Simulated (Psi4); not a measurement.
# A workflow on C2H3Cl3 (1,1,1-trichloroethane)

Aim: a structure relaxation (B97-3c/def2-mTZVP), then vibrational wavenumbers of C2H3Cl3 (1,1,1-trichloroethane). 

The results are computed with Psi4 1.11.

**Experimental background.**

NIST CCCBDB quotes, for the gas: dipole moment 1.78 D.

The runs below are set against these values where they give the same quantity.

### Step 1. The system as given

The species is C2H3Cl3 (8 atoms), meant as a singlet with charge 0. SMILES: `CC(Cl)(Cl)Cl`. All atoms were displaced at random from a relaxed shape. The run starts from this shape.

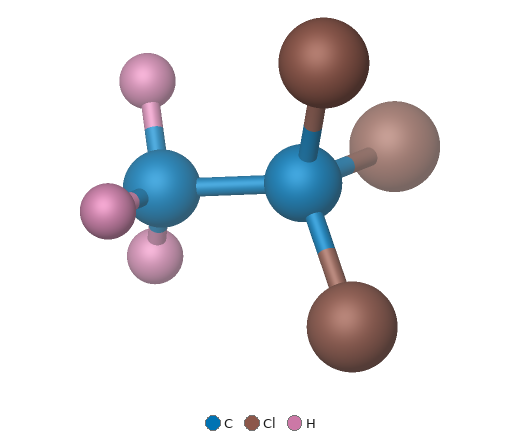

Viewed from a chosen angle; carbon blue, chlorine brown, hydrogen pink.

### Step 2. A structure relaxation at B97-3c/def2-mTZVP (density fitting) (run 1)

Input file c2h3cl3.dat:

```
memory 1.6 GB

molecule molecule1 {
  0 1
  C     -0.162493    -0.437385     0.773936
  C      0.178814     0.303730    -0.556468
  Cl    -0.283444     2.029442    -0.390345
  Cl    -0.711211    -0.380849    -1.879268
  Cl     1.880339     0.173376    -0.907626
  H     -1.389394    -0.258084     0.816588
  H      0.052197    -1.481635     0.600347
  H      0.378477    -0.033968     1.555154
  units angstrom
}

set {
  geom_maxiter 60
}

e = opt('b97-3c')
```

Command:

```
psi4 -n 1 c2h3cl3.dat c2h3cl3.out
```

c2h3cl3.out:

```text
[...]
  Running in c1 symmetry.
[...]
  Nuclear repulsion =  364.439225803097258
[...]
  Multiplicity = 1
[...]
  Nalpha       = 33
  Nbeta        = 33
[...]
    Number of basis functions: 113
[...]
   @DF-RKS iter   1: -1458.04999295730136    2.80247e-01   7.54923e-03 ADIIS/DIIS
[...]
   @DF-RKS iter   6: -1458.41263413734168   -7.27596e-12   2.34019e-09 DIIS
[...]
    Orbital Energies [Eh]
    ---------------------
    Doubly Occupied:
       1A   -100.655571     2A   -100.655554     3A   -100.655546
       4A    -10.089449     5A     -9.925401     6A     -9.241410
       7A     -9.241391     8A     -9.241383     9A     -7.077982
      10A     -7.077965    11A     -7.077958    12A     -7.064822
      13A     -7.064804    14A     -7.064798    15A     -7.064658
      16A     -7.064638    17A     -7.064630    18A     -0.871352
      19A     -0.766972    20A     -0.766949    21A     -0.698966
      22A     -0.552152    23A     -0.453831    24A     -0.453821
      25A     -0.428356    26A     -0.375463    27A     -0.375455
      28A     -0.312330    29A     -0.312322    30A     -0.292524
      31A     -0.280847    32A     -0.280837    33A     -0.268677
[...]
  @DF-RKS Final Energy: -1458.41263413734168
   => Energetics <=
    Nuclear Repulsion Energy =            358.3635861573913530
    One-Electron Energy =               -2724.9653556184184708
    Two-Electron Energy =                1004.6989039526922625
    DFT Exchange-Correlation Energy =     -96.4723466636474711
    Empirical Dispersion Energy =          -0.0374219653593431
    VV10 Nonlocal Energy =                  0.0000000000000000
    Total Energy =                      -1458.4126341373416835
[...]
 Multipole Moments:
 ------------------------------------------------------------------------------------
     Multipole            Electronic (a.u.)      Nuclear  (a.u.)        Total (a.u.)
 ------------------------------------------------------------------------------------
 L = 1.  Multiply by 2.5417464519 to convert [e a0] to [Debye]
 Dipole X            :          1.5008202           -1.6876304           -0.1868103
 Dipole Y            :          3.0180474           -3.3933373           -0.3752899
 Dipole Z            :         -5.2083850            5.8565782            0.6481932
 Magnitude           :                                                    0.7719424
[...]
  -Total Gradient:
     Atom            X                  Y                   Z
    ------   -----------------  -----------------  -----------------
       1       -0.000006857374    -0.000020221211     0.000008459638
       2        0.000001757169     0.000036379588     0.000023547608
       3        0.000006014094    -0.000043339376    -0.000027230810
       4       -0.000018253450     0.000014624779     0.000018047618
       5        0.000006531607    -0.000017097711    -0.000020578812
       6        0.000003465295     0.000000314064     0.000003814103
       7       -0.000007514775    -0.000000561641     0.000003871882
       8        0.000007882876    -0.000003630502    -0.000001761300
[...]
    Final optimized geometry and variables:
    Molecular point group: c1
    Full point group: C1
    Geometry (in Angstrom), charge = 0, multiplicity = 1:
    C           -0.439411902368    -0.883535458945     1.524908327570
    C           -0.075959857032    -0.152701523392     0.263728961075
    CL          -0.491771411744     1.597076992187     0.418462204434
    CL          -0.980458787318    -0.844656372688    -1.137028644293
    CL           1.694708107421    -0.305090743318    -0.053546094513
    H           -1.504949095828    -0.786598848536     1.708425685139
    H           -0.186794139237    -1.934382353561     1.423180133837
    H            0.108793775972    -0.461881546680     2.361651271909
    Psi4 run time: 0:01:14.45
[...]
```

Standard output:

```text
Optimizer: Optimization complete!
```

Wall time 76 s (1 thread of Intel Xeon at 2.60GHz (Ice Lake), shared host); peak memory 0.82 GiB.

The path in brief:

| step | energy from the first frame kept (eV) | largest force (eV/Å) |
| --- | --- | --- |
| 0 | 0.0000 | 5.1726 |
| 1 | -0.5085 | 1.3627 |
| 2 | -0.5406 | 0.5464 |
| 3 | -0.5456 | 0.2323 |
| 4 | -0.5467 | 0.0977 |
| 5 | -0.5473 | 0.0476 |
| 6 | -0.5474 | 0.0071 |
| 7 | -0.5472 | 0.0028 |
| 8 | -0.5471 | 0.0027 |

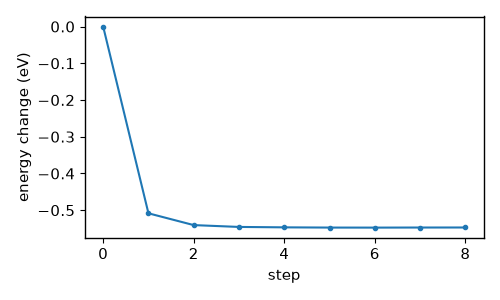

Energy along the run.

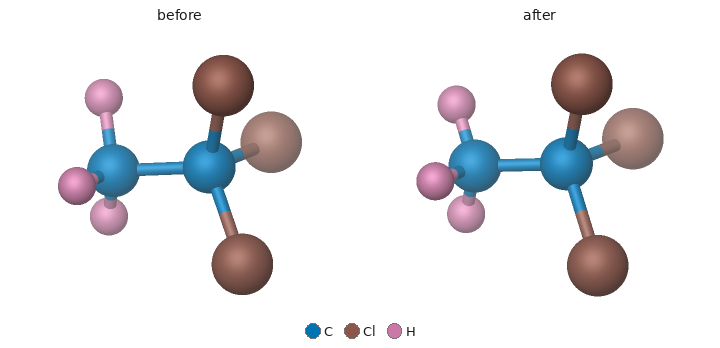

Before and after, at one scale.

After the run. Bond lengths: C1–C2 1.502 Å, C2–Cl3 1.805 Å, C2–Cl4 1.805 Å, C2–Cl5 1.805 Å, C1–H6 1.086 Å, C1–H7 1.086 Å, C1–H8 1.086 Å. Some angles: C1–C2–Cl3 110.1°, C1–C2–Cl4 110.1°, C1–C2–Cl5 110.1°, Cl3–C2–Cl4 108.8°, Cl3–C2–Cl5 108.8°, Cl4–C2–Cl5 108.8°, C2–C1–H6 109.6°, C2–C1–H7 109.6°, C2–C1–H8 109.6°, H6–C1–H7 109.3°.

### Step 3. Vibrational wavenumbers at B97-3c/def2-mTZVP (density fitting) (run 2)

Input file input.dat:

```
memory 1600 MB

molecule molecule1 {
  0 1
  C     -0.210495    -0.426318     0.725246
  C      0.152957     0.304516    -0.535933
  Cl    -0.262855     2.054295    -0.381200
  Cl    -0.751542    -0.387439    -1.936691
  Cl     1.923625     0.152127    -0.853208
  H     -1.276032    -0.329381     0.908764
  H      0.042123    -1.477165     0.623518
  H      0.337710    -0.004664     1.561989
  symmetry c1
}

set t 298.15
set rotational_symmetry_number 3

frequencies("b97-3c")
```

Command:

```
psi4 -n 1 input.dat output.dat
```

output.dat:

```text
[...]
  Running in c1 symmetry.
[...]
  Nuclear repulsion =  358.363545448416289
[...]
  Multiplicity = 1
[...]
  Nalpha       = 33
  Nbeta        = 33
[...]
    Number of basis functions: 113
[...]
   @DF-RKS iter   1: -1458.06928479329395    1.82641e-01   7.62518e-03 ADIIS/DIIS
[...]
   @DF-RKS iter  12: -1458.41263392955057   -1.36424e-12   7.42084e-09 DIIS
[...]
    Orbital Energies [Eh]
    ---------------------
    Doubly Occupied:
       1A   -100.655592     2A   -100.655556     3A   -100.655517
       4A    -10.089447     5A     -9.925227     6A     -9.241430
       7A     -9.241393     8A     -9.241356     9A     -7.078003
      10A     -7.077967    11A     -7.077930    12A     -7.064842
      13A     -7.064806    14A     -7.064771    15A     -7.064678
      16A     -7.064640    17A     -7.064602    18A     -0.871352
      19A     -0.766981    20A     -0.766937    21A     -0.699045
      22A     -0.552200    23A     -0.453885    24A     -0.453804
      25A     -0.428399    26A     -0.375582    27A     -0.375444
      28A     -0.312328    29A     -0.312320    30A     -0.292520
      31A     -0.280855    32A     -0.280835    33A     -0.268675
[...]
  @DF-RKS Final Energy: -1458.41263392955057
   => Energetics <=
    Nuclear Repulsion Energy =            358.3700216400939667
    One-Electron Energy =               -2724.9776027868983874
    Two-Electron Energy =                1004.7053096826946330
    DFT Exchange-Correlation Energy =     -96.4729241550985250
    Empirical Dispersion Energy =          -0.0374383103421237
    VV10 Nonlocal Energy =                  0.0000000000000000
    Total Energy =                      -1458.4126339295505659
[...]
 Multipole Moments:
 ------------------------------------------------------------------------------------
     Multipole            Electronic (a.u.)      Nuclear  (a.u.)        Total (a.u.)
 ------------------------------------------------------------------------------------
 L = 1.  Multiply by 2.5417464519 to convert [e a0] to [Debye]
 Dipole X            :          1.5010431           -1.6876301           -0.1865870
 Dipole Y            :          3.0181368           -3.3933376           -0.3752008
 Dipole Z            :         -5.2080467            5.8565786            0.6485319
 Magnitude           :                                                    0.7721295
[...]
  -Total Gradient:
     Atom            X                  Y                   Z
    ------   -----------------  -----------------  -----------------
       1        0.000381613548     0.000153865843     0.000545445993
       2        0.000035738150     0.000174659802     0.000107708372
       3        0.000006586071    -0.000023894630    -0.000041167243
       4       -0.000024513789     0.000006364488     0.000029590141
       5        0.000006296682    -0.000021878810    -0.000020509758
       6       -0.000007833538    -0.000028788197    -0.000023748929
       7       -0.000038207286     0.000090472668     0.000198707012
       8       -0.000363128967    -0.000386344572    -0.000789572892
[...]
  ==> Harmonic Vibrational Analysis <==
[...]
  Freq [cm^-1]                 234.0547            265.3149            312.9085
[...]
  IR activ [km/mol]             0.4463              0.0268              1.2003
[...]
  Freq [cm^-1]                 337.2443            355.4234            358.5427
[...]
  IR activ [km/mol]             0.7706              2.0298              2.7335
[...]
  Freq [cm^-1]                 508.4193            643.8348            654.7732
[...]
  IR activ [km/mol]            12.8551             154.9459            156.8791
[...]
  Freq [cm^-1]                1067.4795           1090.0971           1095.6222
[...]
  IR activ [km/mol]            28.7496             58.4813             61.4222
[...]
  Freq [cm^-1]                1418.0322           1481.7692           1486.0413
[...]
  IR activ [km/mol]            11.3673              3.0621              3.3723
[...]
  Freq [cm^-1]                3033.6145           3120.1747           3121.0033
[...]
  IR activ [km/mol]             4.1054              5.6574              5.7335
[...]
  Total E_0, Enthalpy at 0 [K]                                                        -1458.36573959 [Eh]
[...]
  Total H, Enthalpy at  298.15 [K]                                                    -1458.35891648 [Eh]
[...]
  Total G, Gibbs energy at  298.15 [K]                                                -1458.39515694 [Eh]
[...]
```

Standard output:

```text
Warning: used thermodynamics relations inappropriate for low-frequency modes: ['234.0547' '265.3149' '312.9085' '337.2443' '355.4234' '358.5427'
 '508.4193']
```

Wall time 7 min (1 thread of Intel Xeon at 2.60GHz (Ice Lake), shared host); peak memory 0.8 GiB.

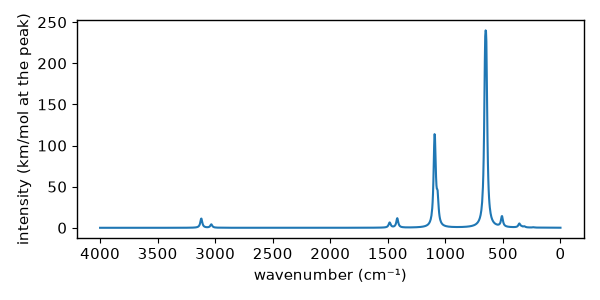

Harmonic infrared spectrum, unscaled, lines broadened by 10 cm⁻¹.

### Step 4. Results

| quantity | value |
| --- | --- |
| run 1, B97-3c/def2-mTZVP: total energy at the end | -1458.41263 Eh |
| run 1, B97-3c/def2-mTZVP: dipole moment | 1.96 D |
| run 1, B97-3c/def2-mTZVP: HOMO energy | -7.31 eV |
| run 1, B97-3c/def2-mTZVP: LUMO energy | -1.96 eV |
| run 1, B97-3c/def2-mTZVP: HOMO–LUMO gap | 5.35 eV |
| run 2, B97-3c/def2-mTZVP: lowest harmonic wavenumber | 234 cm⁻¹ |
| run 2, B97-3c/def2-mTZVP: highest harmonic wavenumber | 3121 cm⁻¹ |
| run 2, B97-3c/def2-mTZVP: zero-point energy | 123.1 kJ/mol |
| run 2, B97-3c/def2-mTZVP: ideal-gas entropy at 298.15 K (symmetry number 3 as used) | 76.3 cal/(mol K) |

What this shows: The optimisation (run 1, B97-3c/def2-mTZVP) took 9 steps and changed the energy by -0.547 eV. The measured dipole moment is 1.78 D (NIST CCCBDB); the computed value is 0.18 D (10 %) too high. All 18 modes (run 2, B97-3c/def2-mTZVP) are real, so the shape is a minimum at this level.
